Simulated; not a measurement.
**Single-point calculation of C2H7OSi**

The run: single-point calculation of C2H7OSi, multiplicity 2. Method and program: UKS r2SCAN0/def2-mTZVP.

Some settings of this run were made unusual or wrong on purpose. The geometry comes from this level: PBE0-D4/def2-TZVP.

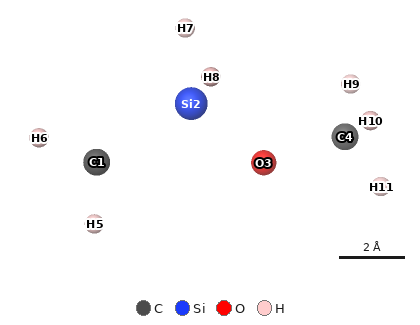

*The structure (ball-and-stick view, seen at an oblique angle; atoms are numbered from 1 in the order of the input). Sticks are drawn by distance; a stretched bond gets none, so the picture shows separate pieces.*

Input file
```yaml
crystal:
  periodic: [false, false, false]
  atoms:
    - {symbol: C, position_ang: [-2.898715, 2.791243, -1.416892]}
    - {symbol: Si, position_ang: [-1.259578, 0.557426, 0.649868]}
    - {symbol: O, position_ang: [1.247810, -0.441678, -0.888056]}
    - {symbol: C, position_ang: [2.959169, -2.186341, 0.158493]}
    - {symbol: H, position_ang: [-2.183167, 3.288729, -3.272947]}
    - {symbol: H, position_ang: [-4.648597, 3.714521, -0.875621]}
    - {symbol: H, position_ang: [-0.489084, 1.772036, 3.081054]}
    - {symbol: H, position_ang: [-2.920926, -1.621867, 1.334141]}
    - {symbol: H, position_ang: [3.821030, -1.459183, 1.897062]}
    - {symbol: H, position_ang: [2.038277, -3.992188, 0.588302]}
    - {symbol: H, position_ang: [4.457559, -2.530599, -1.216287]}
basis:
  gaussian: {orbitals: def2-mTZVP}
magnetization: {spin_polarized: true, initial_magnetization: 1}
hamiltonian: {xc: {name: r2SCAN0}}
```

Run as:
```bash
dft run in.yaml --threads 4 --pin off --events-out ev --progress --plain --max-ram 10444MiB
```

Log
```
Functional definition: r2SCAN0
  name "r2SCAN0"
  cite "Bursch, Neugebauer, Ehlert & Grimme, J. Chem. Phys. 156, 134105 (2022) doi:10.1063/5.0086040"
  cite "Furness, Kaplan, Ning, Perdew & Sun, J. Phys. Chem. Lett. 11, 8208 (2020) doi:10.1021/acs.jpclett.0c02405"
  cite "Furness, Kaplan, Ning, Perdew & Sun, J. Phys. Chem. Lett. 11, 9248 (2020) doi:10.1021/acs.jpclett.0c03077"
  parent r2scan
  parameter a = 0.25
  parameter k0 = 0.174
  parameter k1 = 0.065
  parameter a1 = 4.9479
  exchange = (1 - a)*r2scan_x(k0 = k0, k1 = k1, a1 = a1) + a*exact_x
  correlation = r2scan_c
996 factors; integrals over basis functions are off by at most 2.4e-4 eV
mean field evaluation 1: about -12043.2586 eV, gradient 6.1e1 eV
mean field evaluation 2: about -11420.0873 eV, gradient 1.3e2 eV
mean field evaluation 4: about -12051.3157 eV, gradient 3.6e1 eV
mean field evaluation 8: about -12051.3242 eV, gradient 3.6e1 eV
mean field evaluation 16: about -12074.4548 eV, gradient 1.1e-1 eV
mean field evaluation 32: about -12047.4212 eV, gradient 5.8e1 eV
mean field evaluation 64: about -12073.6503 eV, gradient 1.4e0 eV
mean field evaluation 96: about -12074.3394 eV, gradient 2.0e-2 eV
mean field evaluation 128: about -12069.7740 eV, gradient 1.1e1 eV
mean field evaluation 160: about -12072.7601 eV, gradient 3.3e0 eV
mean field -12074.46401657 eV, -443.7283682432 hartree, gradient 9.7e-6 eV, S^2 5.089824; 9 other end points of the search recorded, 0 dependent functions left out
reference -12074.46403955 eV, -443.7283690878 hartree; 21, 20 occupied and 84, 85 virtual orbitals, 996 factors
Total energy: -12074.46403955 eV, -443.7283690878 hartree
```

Outcome

| quantity | value |
| --- | --- |
| outcome | converged |
| total energy | −12074.4640 eV |
| ⟨S²⟩ | 5.090 |
| SCF solution under orbital rotations | stable |
| hardware | 4 threads of Intel Xeon @ 2.30GHz, 23 GiB of memory available, shared host |
| wall time | 16 s (CPU time 58 s) |
| peak memory | 0.46 GiB |

The input was spoiled on purpose: the coordinates are scaled as if typed in the wrong unit. The program still converged, but the numbers can't be taken as results for the intended system. ⟨S²⟩ is 5.09 against 0.75 for a pure state: the solution is spin-contaminated.
